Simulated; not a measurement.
**Run report: C2H7ClSi, single-point calculation**

The run: single-point calculation of C2H7ClSi, multiplicity 5, SMILES CC([SiH3])Cl. Method and program: UKS RPBE-d3bjatm/cc-pVTZ.

Some settings of this run were made unusual or wrong on purpose. The geometry comes from this level: PBE0-D4/def2-TZVP. Figures and captions count atoms from 1; the log counts them from 0 in places.

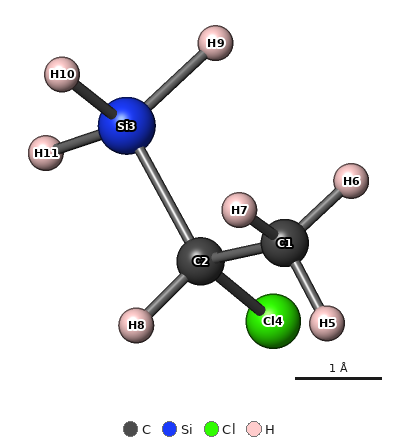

**Figure 1.** The structure as given in the input (ball-and-stick view, seen at a tilt; atoms are numbered from 1 in the order of the input). Bond lengths as drawn: C–C 1.51 Å, C–Cl 1.80 Å, C–H 1.09 Å, C–Si 1.89 Å and H–Si 1.48 to 1.49 Å.

Input:
```yaml
crystal:
  periodic: [false, false, false]
  atoms:
    - {symbol: C, position_ang: [-0.717208, 1.222864, -0.073708]}
    - {symbol: C, position_ang: [-0.232180, -0.107123, -0.609561]}
    - {symbol: Si, position_ang: [0.993321, -0.999550, 0.519265]}
    - {symbol: Cl, position_ang: [-1.623185, -1.226795, -0.850556]}
    - {symbol: H, position_ang: [-1.447492, 1.676083, -0.747464]}
    - {symbol: H, position_ang: [-1.184348, 1.107097, 0.906413]}
    - {symbol: H, position_ang: [0.127912, 1.909999, 0.028979]}
    - {symbol: H, position_ang: [0.205086, 0.019346, -1.602426]}
    - {symbol: H, position_ang: [0.343367, -1.246163, 1.830807]}
    - {symbol: H, position_ang: [2.187638, -0.131480, 0.717249]}
    - {symbol: H, position_ang: [1.412489, -2.281179, -0.098298]}
basis:
  gaussian: {orbitals: cc-pVTZ}
magnetization: {spin_polarized: true, initial_magnetization: 4}
hamiltonian: {xc: {name: RPBE}, dispersion: d3bjatm}
accuracy: high
output: {forces: true}
```

Run as:
```bash
dft run in.yaml --threads 4 --pin off --events-out ev --progress --plain --max-ram 10444MiB
```

Output:
```
Functional definition: RPBE
  name "RPBE"
  cite "Hammer, Hansen & Nørskov, Phys. Rev. B 59, 7413 (1999) doi:10.1103/PhysRevB.59.7413"
  cite "Perdew, Burke & Ernzerhof, Phys. Rev. Lett. 77, 3865 (1996) doi:10.1103/PhysRevLett.77.3865"
  parameter kappa = 0.804
  parameter beta = 0.06672455060314922
  exchange = rpbe_x(kappa = kappa, mu = beta*pi^2/3)
  correlation = pbe_c(beta = beta)
4053 factors; integrals over basis functions are off by at most 3.9e-9 eV
mean field evaluation 1: about -22552.9888 eV, gradient 6.0e1 eV
mean field evaluation 2: about -22424.9640 eV, gradient 1.6e2 eV
mean field evaluation 4: about -22553.7337 eV, gradient 4.8e1 eV
mean field evaluation 8: about -22575.0535 eV, gradient 3.7e0 eV
mean field evaluation 16: about -22575.1803 eV, gradient 1.9e-1 eV
mean field evaluation 32: about -22575.1805 eV, gradient 1.3e-5 eV
mean field evaluation 64: about -22571.4280 eV, gradient 1.3e1 eV
mean field evaluation 96: about -22573.5141 eV, gradient 4.0e0 eV
mean field evaluation 128: about -22575.0228 eV, gradient 1.3e0 eV
mean field -22575.18048928 eV, -829.6225809741 hartree, gradient 3.1e-8 eV, S^2 6.005369; 10 other end points of the search recorded, 0 dependent functions left out
the calculation of the forces begins
reference -22575.18049369 eV, -829.6225811360 hartree; 27, 23 occupied and 199, 203 virtual orbitals, 4053 factors
Total energy: -22576.51832231 eV, -829.6717454310 hartree
Atom 0 at    -0.717208     1.222864    -0.073708 Å, force     0.523394    -0.252078     0.544800 eV/Å
Atom 1 at    -0.232180    -0.107123    -0.609561 Å, force     1.910178     5.100923     0.147435 eV/Å
Atom 2 at     0.993321    -0.999550     0.519265 Å, force     1.255359    -2.334711     1.797613 eV/Å
Atom 3 at    -1.623185    -1.226795    -0.850556 Å, force    -4.620322    -3.902442    -0.988988 eV/Å
Atom 4 at    -1.447492     1.676083    -0.747464 Å, force    -0.334780     0.042574    -0.365997 eV/Å
Atom 5 at    -1.184348     1.107097     0.906413 Å, force    -0.236037    -0.136325     0.250255 eV/Å
Atom 6 at     0.127912     1.909999     0.028979 Å, force     0.454882     0.354382    -0.006327 eV/Å
Atom 7 at     0.205086     0.019346    -1.602426 Å, force     0.942984    -0.296994    -1.013599 eV/Å
Atom 8 at     0.343367    -1.246163     1.830807 Å, force    -0.225008     0.276681     0.399573 eV/Å
Atom 9 at     2.187638    -0.131480     0.717249 Å, force     0.631671     1.274498    -0.076930 eV/Å
Atom 10 at     1.412489    -2.281179    -0.098298 Å, force    -0.302321    -0.126507    -0.687834 eV/Å
Dipole moment:    -0.394090     0.343111    -0.209743 e Å
```

What the run reported:

- outcome: converged
- total energy: −22576.5183 eV
- mean-field energy: −22575.1805 eV
- dispersion energy: −1.3378 eV
- ⟨S²⟩: 6.005
- SCF solution under orbital rotations: stable
- largest force (length of the vector): 6.128 eV/Å
- dipole moment: 2.70 D
- hardware: 4 threads of Arm Neoverse V1, 23 GiB of memory available, shared host
- wall time: 37 s (CPU time 2.3 min)
- peak memory: 1.6 GiB

Diagnosis:

This input holds a deliberate fault: spin. The run converged all the same; its numbers are those of the faulty input and shouldn't be used.
